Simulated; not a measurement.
Run report: Mt, atomic calculation

- system: the neutral meitnerium atom in the configuration [Rn] 5f14 6d7 7s2.
- method: non-relativistic Kohn-Sham, LDA (Slater exchange, Perdew-Wang correlation), spin-unpolarised, spherical densities, point nucleus (the in-house radial solver)

## Input
```
Z 109
configuration [Rn] 5f14 6d7 7s2
relativity non-relativistic
functional lda,pw
spin unpolarised
nucleus point
response adiabatic LDA kernel
```

Energies in input and log are in hartree, lengths in bohr.

Hardware: 1 CPU thread, shared host.

## Output
```
1s      1   2.0000       -5247.32178479
2s      1   2.0000        -942.20165294
2p      1   6.0000        -916.90078935
3s      1   2.0000        -251.32567027
3p      1   6.0000        -238.42927259
3d      1  10.0000        -214.24131982
4s      1   2.0000         -69.56776769
4p      1   6.0000         -63.25318908
4d      1  10.0000         -51.36267095
4f      1  14.0000         -34.61069315
5s      1   2.0000         -16.40648768
5p      1   6.0000         -13.68534996
5d      1  10.0000          -8.75475141
5f      1  14.0000          -2.53720290
6s      1   2.0000          -2.49231938
6p      1   6.0000          -1.63435952
6d      1   7.0000          -0.34911109
7s      1   2.0000          -0.17951677
Etot -38377.194353310646
Ekin 38368.38095403865
Encl -91016.27290914317
Eh 14833.27117144076
Exc -562.5735696468839
err 1.431352424234695e-08
it 14
```

## Orbitals

| orbital | occupation | energy (eV) | ⟨r⟩ (bohr) | outer maximum (bohr) |
| --- | --- | --- | --- | --- |
| 1s | 2 | −142786.9 | 0.01386 | 0.00921 |
| 2s | 2 | −25638.6 | 0.05765 | 0.0496 |
| 2p | 6 | −24950.1 | 0.04851 | 0.0383 |
| 3s | 2 | −6838.9 | 0.1417 | 0.133 |
| 3p | 6 | −6488.0 | 0.1338 | 0.124 |
| 3d | 10 | −5829.8 | 0.1152 | 0.0958 |
| 4s | 2 | −1893.0 | 0.2938 | 0.283 |
| 4p | 6 | −1721.2 | 0.2908 | 0.279 |
| 4d | 10 | −1397.6 | 0.2821 | 0.264 |
| 4f | 14 | −941.805 | 0.2608 | 0.217 |
| 5s | 2 | −446.443 | 0.5784 | 0.557 |
| 5p | 6 | −372.397 | 0.5933 | 0.566 |
| 5d | 10 | −238.229 | 0.6303 | 0.587 |
| 5f | 14 | −69.041 | 0.7395 | 0.635 |
| 6s | 2 | −67.819 | 1.240 | 1.14 |
| 6p | 6 | −44.473 | 1.358 | 1.22 |
| 6d | 7 | −9.500 | 1.864 | 1.50 |
| 7s | 2 | −4.885 | 3.540 | 2.97 |

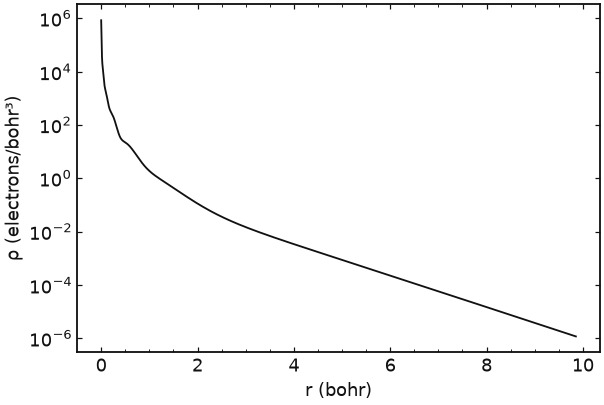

The electron density ρ(r) on a logarithmic scale. The density falls from 850000 electrons/bohr³ at the inner end (r = 0.00046 bohr) to 0.001 at r = 4.90 bohr, a common measure of the size of an atom or ion. The highest occupied orbital, 7s (⟨r⟩ = 3.54 bohr, −4.88 eV), is also the most diffuse and sets the fall-off far out: over the last part drawn ln ρ falls by 1.4 per bohr, against 2√(−2ε) = 1.2 for the pure exponential. At the nucleus d ln ρ/dr is −220 per bohr, near the cusp value −2Z = −218. The steps in the slope mark the shells; the radial density has its minima at 0.017, 0.069, 0.18 and 0.43 bohr.

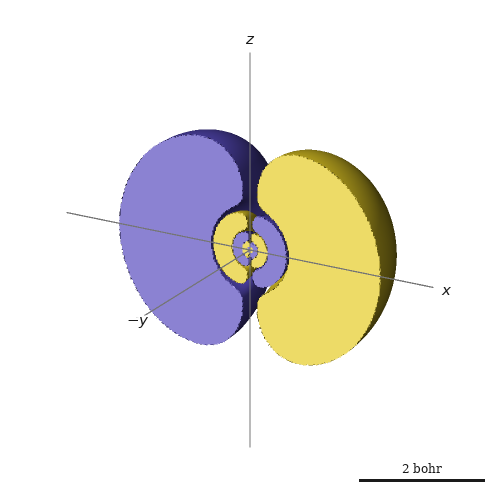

One occupied orbital is shown. The surface of constant |ψ| that holds about 95 % of the electron is drawn, yellow where ψ is positive and blue where it is negative, with the half in front of the xz plane cut away and the cut face painted. The radial function comes from the spherical calculation and is multiplied by a real spherical harmonic; the overall sign is chosen so that the largest lobe of P(r) is positive. It is 6p(x). It has the nodal plane yz and 4 radial nodes, at r = 0.0545, 0.148, 0.325 and 0.697 bohr; only the outer 3 can be made out at this scale. The outermost maximum of P² lies at 1.22 bohr, ⟨r⟩ = 1.36 bohr, 90 % of the charge lies within 1.95 bohr, and the eigenvalue is −44.5 eV, with 6 electrons in the shell.

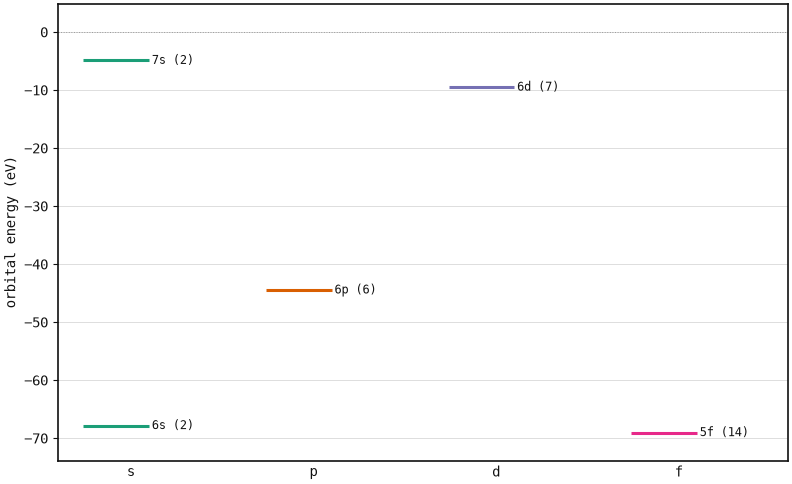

The outer levels are drawn by angular momentum (occupations in brackets). The highest occupied level is 7s at −4.88 eV. From the top down the occupied levels run 7s (−4.88 eV), 6d (−9.50 eV), 6p (−44.5 eV), 6s (−67.8 eV), 5f (−69.0 eV). The open 6d shell lies under a filled one.

## Summary

- outcome: converged
- total energy: −38377.1944 hartree
- kinetic energy: 38368.3810 hartree
- electron–nucleus energy: −91016.2729 hartree
- Hartree energy: 14833.2712 hartree
- exchange–correlation energy: −562.573570 hartree
- radius at density 0.001 e/bohr³: 4.90 bohr
- SCF iterations: 14
- wall time: 1.2 s

## Remarks

Relativity is left out, which matters for an atom this heavy.
